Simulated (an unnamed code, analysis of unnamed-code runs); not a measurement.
# The substitutional impurity vanadium_Li in LiCl (Fm-3m) at charge +2, part 2 of 2

Aim: the structure, spin and electronic states of vanadium_Li in LiCl (Fm-3m) with charge +2. The model is a cell of 64 host atoms with 1 Li taken out and 1 V put in.

unnamed code; plane-wave PAW DFT, LDA+U (4 eV); relaxation and single points of a defect supercell at fixed charge in a uniform background.

So far: The starting structure; Geometry, LDA+U (4 eV).

### 2. Geometry, LDA+U (4 eV) (continued)

Level of this step: plane-wave PAW DFT, LDA+U; relaxation of all atoms of a defect supercell at fixed charge in a uniform background (unnamed code).

The steps of the relaxation:

```tsv
step	energy less that of the first step (eV)	largest force component (eV/Å)
1	0.0000	1.3892
2	-1.2827	0.2516
3	-1.3110	0.5296
4	-1.4400	0.0221
5	-1.4400	0.0171
6	-1.4402	0.0169
7	-1.4408	0.0065
8	-1.4408	0.0065
```

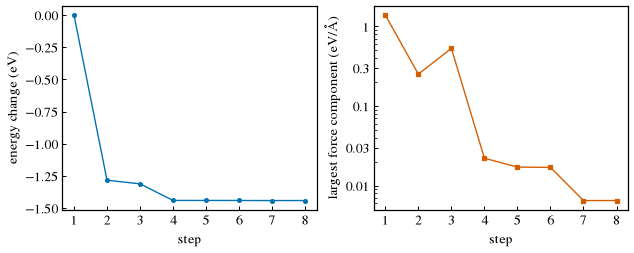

Energy and largest force along the relaxation.

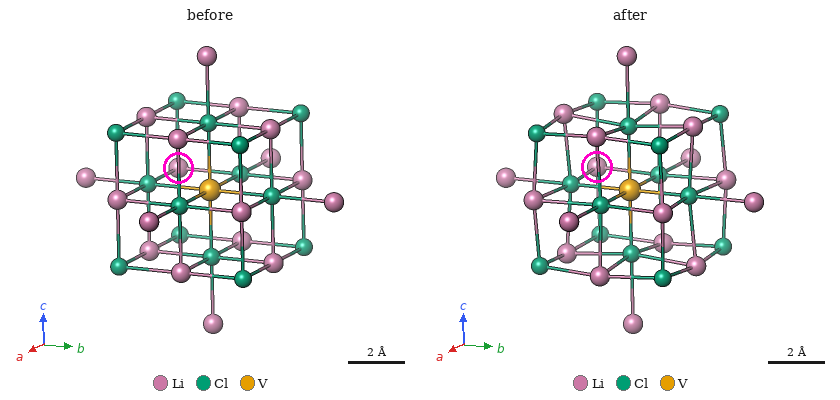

Before and after: the atoms that start within 5 Å of the centre. Li12, which moves most, is ringed if it is among them.

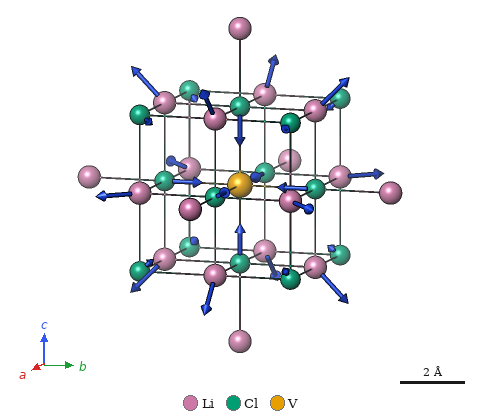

Displacements in the relaxation from the typed sites near the centre, exaggerated, the mean shift taken out; the longest in the cell stands for 0.15 Å.

The atoms that moved most (Å, from the sites as typed, ahead of the random displacement, the mean shift of all atoms taken out):

```tsv
atom	dx	dy	dz	length
Li12	-0.106	-0.106	0.007	0.150
Li60	0.105	0.105	-0.007	0.149
Li59	0.105	-0.006	0.105	0.149
Li19	-0.105	0.006	-0.105	0.148
Li34	0.005	-0.105	-0.105	0.148
Li58	-0.006	0.104	0.105	0.148
Li42	-0.001	-0.105	0.104	0.148
Li51	0.104	0.000	-0.104	0.147
```

The largest force component ends at 0.0065 eV/Å, within the tolerance of 0.01 eV/Å. The energy fell by 1.44 eV, counted from the randomly displaced start.

Neighbours of V57 at the end:

```tsv
atom	distance (Å)
Cl46	2.364
Cl61	2.364
Cl31	2.364
Cl63	2.364
Cl62	2.364
Cl53	2.364
Li44	3.656
Li28	3.656
Li27	3.657
Li42	3.657
Li51	3.657
Li50	3.657
Li34	3.658
Li19	3.659
Li58	3.659
Li59	3.659
```

### 3. Levels and charges at this geometry

This run also reports how far each state near the gap is spread, and the spin density at the nuclei.

qp2_M2.point/input.yaml

```yaml
crystal:
  checkpoint: "../qp2_M2.relax_smeared.run"
  host: checkpoint
total_charge: 2
basis:
  ecutwfc: 420
  xc_grid: 2
hamiltonian:
  xc: lda
  hubbard: { sites: [{ species: V, l: d, u_eff: 4.0 }] }
kpoints:
  mp_grid: { grid: [1, 1, 1] }
magnetization:
  spin_polarized: true
  initial_magnetization: 2
  spin_locking: { lock_magnetization: hard }
scf:
  occupations: { method: fermi_dirac, width: 0.01 }
  max_iter: 80
output:
  forces: true
  eigenvalues: true
  charged_corrections:
    epsilon: 3.15
    static_epsilon: 9.36
    defect_position: [0.5, 0.5, 0.5]
  eigenstates: { localisation: true }
  populations: true
  efg: {}
  band_densities: [{ bands: [v1, v1] }, { bands: [c1, c1] }]
  write_density: true
  write_potential: true
  volumetric_format: npy
  elf: true
checkpoint:
  write: "../qp2_M2.point.run"
  compress: false
  write_wavefunctions: false
  write_every: 100000
```

Run with:

```bash
$ dft run input.yaml --threads 4 --pin off --max-ram 7536MiB --backend cpu --events-out ev --progress --plain --runs-dir out
```

Numbers of over 12 decimals in the logs are rounded to 6 here.

The log of the run:

```text
[...]
crystal.checkpoint: the structure is that of <dir>, a `relax` run, at its step 8: its result, under lda at a charge of 2 e; 64 atoms read, 1 with a starting moment; no density is read with it (checkpoint.read); crystal.structure_sha256 for this input is
[...]
Crystal: 64 atoms, lattice volume = 978.845 Å³
Basis set: ecut = 420 eV, 19213 PW (Γ), exchange–correlation on 144×144×144 points (8 copies of the dense FFT grid, shifted against one another)
Bands: 229, of which v1, the nominal top of the filled ones, is band 164 counted from 1 (163 counted from 0)
Symmetry: 1 space group operations
[...]
k-points: 1
[...]
Starting moments: Σ|m| = 2 μB on 1 of 64 sites
[...]
SCF iter   1: F=—  HF=-42664.933408 eV  |F-HF|=—  |Δ(HF+E_count)|=         —  Δρ=8.34e-2 (↑6.18e-2 ↓8.34e-2)  dr2=3.51e2  dr2_m=1.18e0  M=2.000 μB ∫|m|=2.342 μB  β_m=0.30  ethr=3.10e-3  ⟨swp⟩=6.0  Hψ=1883  notcnv=0  defer=83
[...]
spin=Collinear: Resta preconditioning applied to the charge; magnetization (m = ρ↑ − ρ↓) channel mixes plain (no charge-response kernel on spin).
SCF iter   2: F=—  HF=-42665.934937 eV  |F-HF|=—  |Δ(HF+E_count)|=    1.00e0  Δρ=5.48e-2 (↑5.48e-2 ↓2.91e-2)  dr2=1.24e2  dr2_m=1.66e0  M=2.000 μB ∫|m|=2.075 μB  β_m=0.25  ethr=3.10e-3  ⟨swp⟩=5.0  Hψ=1434  notcnv=0  defer=113
[...]
SCF iter  52: F=-42646.480936 eV  HF=-42646.480936 eV  |F-HF|=1.24e-8  |Δ(HF+E_count)|=   9.01e-7  Δρ=1.92e-6 (↑1.92e-6 ↓5.24e-7)  dr2=4.52e-8  dr2_m=6.68e-9  M=2.000 μB ∫|m|=2.348 μB  ethr=3.05e-11  ⟨swp⟩=31.0  Hψ=5486  notcnv=0
SCF 1 converged in 52 iterations: F = -42646.480936 eV  dr2 = 4.52e-8
[...]
Starting moments: Σ|m| = 2 μB on 1 of 64 sites; this step starts from the density that it was given
[...]
SCF iter   5: F=-42646.480936 eV  HF=-42646.480936 eV  |F-HF|=6.48e-10  |Δ(HF+E_count)|=  1.67e-10  Δρ=1.75e-7 (↑1.75e-7 ↓1.61e-7)  dr2=1.16e-9  dr2_m=6.93e-11  M=2.000 μB ∫|m|=2.348 μB  ethr=2.60e-11  ⟨swp⟩=1.0  Hψ=1090  notcnv=0
an SCF along what the orbitals of the run's state read of its open shells (or to have them read: on a GPU, or by another smearing), with the run's symmetry operations kept, reached no lower state that the run goes on to. This is no proof of a minimum
SCF converged after 52 iterations
Stability checked in part: among states of this total moment the steps that led to this state did not find it unstable. No probe was made; neither looks for a lower state of another moment (fixed_total_moment; see scf.lower_state_search)
Magnetization: 2.0000 μB (165.0000 up, 163.0000 down)
Absolute magnetization: 2.3444 μB (∫|ρ↑−ρ↓|, with the PAW one-centre terms)
[...]
Per-site moments (μB) at R_I (Å): [(-4.082680306771821e-6, 1.030967), (-2.490337439809262e-6, 1.013684), (-2.5672180326711202e-6, 1.013759), [... 61 left out ...]
Free energy (F): -42646.480936 eV
[...]
Internal energy: -42646.480936 eV  (E = F + TS)
E sigma→0 (E₀):  -42646.480936 eV
Fermi energy:    3.593367 (↑ 3.589977, ↓ 4.197428) eV
[...]
--- Forces (eV/Å), atoms counted from 1 ---
  atom   1  Li    -0.00012275    -0.00050768    -0.00093214
  atom   2  Li    -0.00031450    -0.00021690    -0.00003981
  [... 28 atoms left out ...]
  atom  31  Cl     0.00126197    -0.00382324    -0.00074615
  [... 2 atoms left out ...]
  atom  34  Li     0.00154113    -0.00010392    -0.00065345
  [... 9 atoms left out ...]
  atom  44  Li     0.00284603    -0.00129361    -0.00010170
  [... 1 atom left out ...]
  atom  46  Cl    -0.00475961    -0.00026845    -0.00095711
  [... 4 atoms left out ...]
  atom  51  Li     0.00105394    -0.00076837    -0.00162074
  [... 1 atom left out ...]
  atom  53  Cl    -0.00105237    -0.00058005     0.00309019
  [... 3 atoms left out ...]
  atom  57  V      0.00231703     0.00649443    -0.00140227
  [... 3 atoms left out ...]
  atom  61  Cl     0.00013965    -0.00064268    -0.00085948
  atom  62  Cl     0.00135104    -0.00000322     0.00092649
  atom  63  Cl    -0.00118532     0.00171386     0.00090659
  [... 1 atom left out ...]
  max |Σ_I F_I| component: 6.62e-7 eV/Å
--- PAW observables at the nuclei: V_zz in 10²¹ V/m², potentials from the cell's mean, atoms counted from 1 ---
  [... 60 lines on atoms farther from the defect left out ...]
  atom  31  Cl V_zz =    +9.295945   η = 0.1826   by run symmetry: allowed
            electrostatic potential = -1773.321021 V   contact ρ = 23904.470675 e/Å³   contact ρ_s (e/Å³): all electrons -0.073754, valence -0.081837
  [... 4 lines on atoms farther from the defect left out ...]
  atom  34  Li V_zz =    -0.045929   η = 0.5302   by run symmetry: allowed
[...]
atom  44  Li V_zz =    -0.046310   η = 0.4902   by run symmetry: allowed
[...]
atom  46  Cl V_zz =    +9.297072   η = 0.1825   by run symmetry: allowed
[...]
atom  51  Li V_zz =    -0.046303   η = 0.4961   by run symmetry: allowed
[...]
atom  53  Cl V_zz =    +9.298731   η = 0.1837   by run symmetry: allowed
[...]
atom  57  V  V_zz =    +9.045967   η = 0.0082   by run symmetry: allowed
[...]
atom  61  Cl V_zz =    +9.300960   η = 0.1838   by run symmetry: allowed
[...]
atom  62  Cl V_zz =    +9.298359   η = 0.1814   by run symmetry: allowed
[...]
atom  63  Cl V_zz =    +9.301567   η = 0.1824   by run symmetry: allowed
[...]
--- Charged-cell corrections in eV (Makov–Payne, q = +2.000 e, ε = 3.150 of the electrons, 9.360 with the ions) ---
[...]
E_corr1          = +2.612592  (monopole, q²α_M/2εL)
  F Makov-Payne    = n/a  (the rows are of the electrons' constant alone; dft place-levels tells what screens the charge)
[...]
--- Band table (eV) ---
[...]
Occupation matrices written to <dir>
--- Löwdin populations: 64 sites ---
  site symbol       q [e]    m [muB]
     0     Li      2.3307     0.0000
     1     Li      2.3327     0.0000
  [... 28 atoms left out ...]
    30     Cl      7.4222    -0.0169
  [... 2 atoms left out ...]
    33     Li      2.3363     0.0009
  [... 9 atoms left out ...]
    43     Li      2.3360     0.0009
  [... 1 atom left out ...]
    45     Cl      7.4222    -0.0168
  [... 4 atoms left out ...]
    50     Li      2.3360     0.0009
  [... 1 atom left out ...]
    52     Cl      7.4223    -0.0170
  [... 3 atoms left out ...]
    56      V     11.8602     2.0847
  [... 3 atoms left out ...]
    60     Cl      7.4221    -0.0170
    61     Cl      7.4223    -0.0169
    62     Cl      7.4222    -0.0170
  [... 1 atom left out ...]
  spilling = 0.006412 (of n_electrons = 328.000000)
--- Band densities, each state counted as filled ---
  window                                       electrons  max residual (eV)  cut levels
  bands: [v1, v1]                    1.000000 + 1.000000             2.7e-4           1
  bands: [c1, c1]                    1.000000 + 1.000000             2.3e-4           2
```

Elapsed: 1.7 min, on 4 threads of Arm Neoverse V2, shared host; peak memory 1.6 GiB; 6.6 min of CPU time.

The column dr2 measures how far the density is from self-consistency, as an energy; F and HF (Harris–Foulkes) agree once it is small.

States next to the filling edge at the first k-point, on the run's own zero (eigenstates.tsv). The participation number counts the atoms that a state is spread over, of 64; bands count from 0.

```tsv
spin	band	energy (eV)	occupation	participation	largest share on	share
down	157	2.442	1.00	16.0	Cl6	0.10
down	158	2.442	1.00	15.9	Cl5	0.10
down	159	2.443	1.00	19.6	Cl7	0.08
down	160	2.636	1.00	33.9	Cl13	0.04
down	161	2.638	1.00	33.5	Cl7	0.04
down	162	2.639	1.00	33.5	Cl5	0.04
down	163	5.746	0.00	1.4	V57	0.84
down	164	6.618	0.00	1.5	V57	0.80
down	165	6.619	0.00	1.5	V57	0.80
down	166	6.936	0.00	1.8	V57	0.74
down	167	6.938	0.00	1.8	V57	0.74
up	159	2.443	1.00	19.6	Cl7	0.08
up	160	2.527	1.00	19.6	V57	0.10
up	161	2.527	1.00	19.6	V57	0.10
up	162	2.637	1.00	33.9	Cl13	0.04
up	163	2.638	1.00	33.5	Cl7	0.04
up	164	2.639	1.00	33.5	Cl5	0.04
up	165	4.531	0.00	1.4	V57	0.83
up	166	5.670	0.00	2.1	V57	0.67
up	167	5.672	0.00	2.1	V57	0.67
up	168	9.104	0.00	60.3	Li25	0.03
up	169	9.113	0.00	58.3	Li49	0.03
```

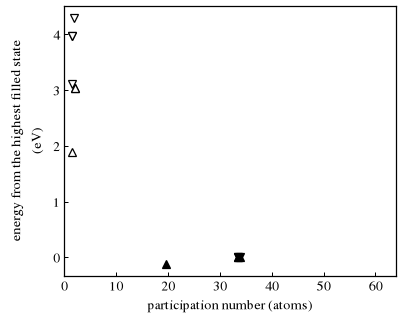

States next to the filling edge at the first k-point: energy against spread. Filled marks are occupied, open marks empty; triangles up and down are the spins.

Under LDA+U (4 eV) at the zone centre alone, the highest filled state is spin up, spread over 34 of 64 atoms, and the lowest empty one, 1.89 eV above it, is spin up, spread over 1 of 64 atoms.

Löwdin populations of the atoms near the centre, and their excess over far atoms of the same element, which can also hold differences between inequivalent host sites (the log counts sites from 0):

```tsv
atom	distance from the centre (Å)	electrons	excess
V57	0.01	11.860	-
Cl46	2.36	7.422	-0.161
Cl53	2.36	7.422	-0.161
Cl31	2.36	7.422	-0.161
Cl63	2.36	7.422	-0.161
Cl61	2.37	7.422	-0.161
Cl62	2.37	7.422	-0.161
Li34	3.65	2.336	0.004
```

The largest moments in the atoms' spheres: V57 1.76, Cl53 -0.01, Cl61 -0.01, Cl63 -0.01, Cl62 -0.01, Cl31 -0.01 μB.

Contact couplings A = (2/3) μ0 ge μB gN μN ρs / (2S h), for each element's most abundant magnetic isotope:

```tsv
atom	isotope	distance from the centre (Å)	contact spin density (e/Å³)	A (MHz)
V57	51V	0.01	-1.37	-119.4
Cl46	35Cl	2.36	-0.0740	-2.4
Cl31	35Cl	2.36	-0.0738	-2.4
Cl62	35Cl	2.37	-0.0737	-2.4
Cl63	35Cl	2.36	-0.0737	-2.4
Cl53	35Cl	2.36	-0.0736	-2.4
Cl61	35Cl	2.37	-0.0736	-2.4
Li28	7Li	3.66	0.00195	0.2
Li44	7Li	3.65	0.00194	0.2
Li42	7Li	3.66	0.00192	0.2
```

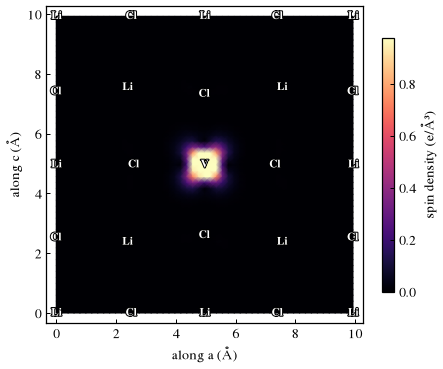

Spin density in the ac plane at fractional y = 0.500, through the centre, with atoms of Li and Cl and V within 0.45 Å of it.

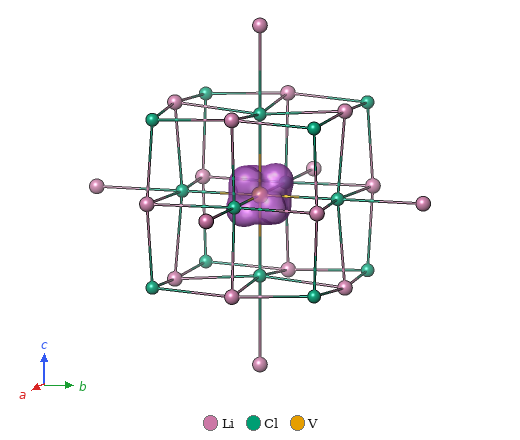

Surface of spin density = 0.11 e/Å³, which holds about 70 % of the integral of its size. Atoms within 5.5 Å of the centre are drawn.

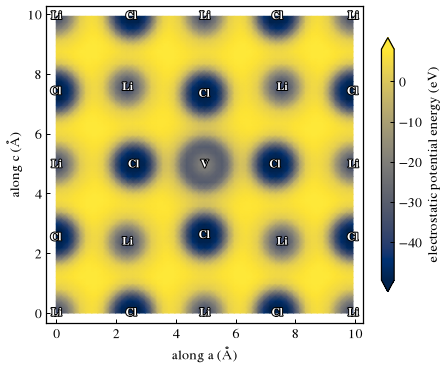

Electrostatic potential energy in the ac plane at fractional y = 0.500, through the centre, with atoms of Li and Cl and V within 0.45 Å of it. With pseudopotentials it is smooth inside the atoms' cores, unlike the true potential.

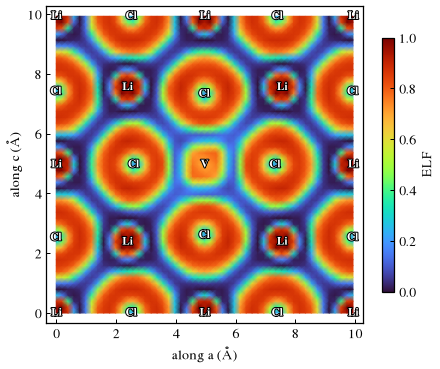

ELF in the ac plane at fractional y = 0.500, through the centre, with atoms of Li and Cl and V within 0.45 Å of it. It is the smooth field of the valence electrons, not physical close to the nuclei.

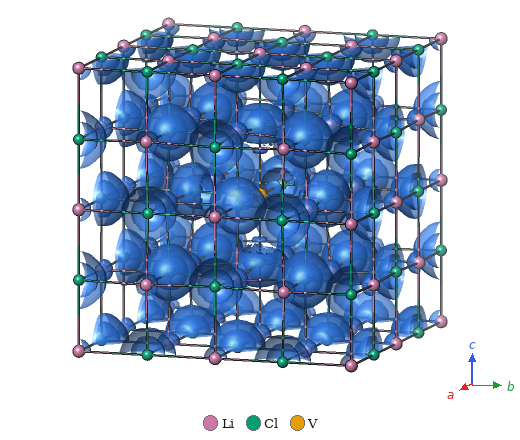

Surface of ELF = 0.85.

From the caveats of place-levels on the LDA+U (4 eV) run of this state at the zone centre alone, each cut to its opening words:

- charge +2 (2 μB): its only k-point is the zone centre, where a defect's energies can be off by tenths of an eV or more
- charge +2 (2 μB): flagged: stability check not made

### 4. What came out

| Quantity | Value |
| --- | --- |
| charge | +2 |
| total moment | 2.00 μB, locked in the input |
| energy gained in the first finished relaxation of this state as set up | 1.44 eV, from the randomly displaced start |
| largest displacement from the ideal sites | 0.15 Å |
| neighbours of V57 | Cl 2.36, Cl 2.36, Cl 2.36, Cl 2.36, Cl 2.36, Cl 2.36 Å |
| move of V57 off its site | 0.00 Å |
| highest filled state at the first k-point | spin up, spread over 34 of 64 atoms |
| lowest empty state at the first k-point | 1.89 eV above it, spin up, spread over 1 of 64 atoms |
| largest moment in an atom's sphere | 1.76 μB on V57 |
| largest contact hyperfine coupling | -119 MHz (51V, V57) |

At charge +2 the cell relaxes by 1.44 eV from its start (a figure that depends in part on that start) in its first finished relaxation; after the last one (LDA+U (4 eV)) atoms stand up to 0.15 Å from the ideal sites; at the first k-point the highest filled state is spread over 34 of 64 atoms and the lowest empty one lies 1.89 eV above it. place-levels (LDA+U) holds charge +2 at 2 μB (lowest) and 0 μB (0.52 eV over the lowest). The energy fell by 1.441 eV from the randomly displaced start; against the sites as typed, Li12 ends farthest off, by 0.15 Å, once the mean shift is taken out. Against a neutral run at the same places, place-levels reads the difference in charge as narrow (1.08 Å where it is widest against the cell, wide from 1.72 Å); the carrier so read can be that of either run. What this leaves open: sampling at the zone centre alone can move energies of charged and open-shell states by tenths of an eV or more in cells of this size; the impurity's levels and spin depend on the U chosen (V d 4.0 eV).

[Logs are printed without paths, hosts, clocks, repeated set-up lines and the standing remarks that a program may print on its own settings, such as how far it seeks lower states.]

[Hosts, paths, dates, database ids (printed as entryN), source tags and the programs' standing remarks are cut or masked in the printed files.]

[A defect's name tells the site on which it was built; relaxed atoms can leave that site.]

[For some hosts the program warned that the k-mesh of the response run may be too coarse for force constants and the static dielectric constant; such warnings are not shown here.]
